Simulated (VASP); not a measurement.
# Electron bands of LaN, by element

LaN in the hexagonal space group P6₃mc, with a = 4.136 Å and c = 5.923 Å. Calculated in VASP with the r²SCAN functional (6 × 6 × 4 k-points). The size of the dots shows how much of each state lies on each element, as shares of the weight projected on atoms.

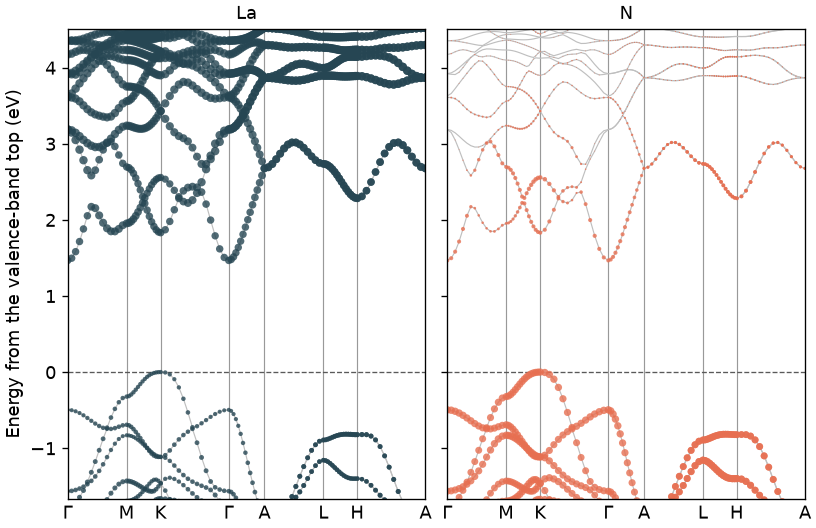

At the valence-band top, at K, 74 % of the weight lies on N and 26 % on La. At the conduction-band bottom, at Γ, 77 % of the weight lies on La and 23 % on N. On the lines shown, the highest filled state is at K, the lowest empty one at Γ. That makes an indirect gap of 1.47 eV. Vertical transitions start at 1.83 eV, at K. LaN normally takes another structure (Fm3̄m).

The run (VASP, SCF and bands, r2SCAN, LaN, 4 atoms, k-mesh 6×6×4, cutoff 520 eV) took 2 min on 4 MPI ranks of Intel Xeon 6975P-C (Granite Rapids), shared host.
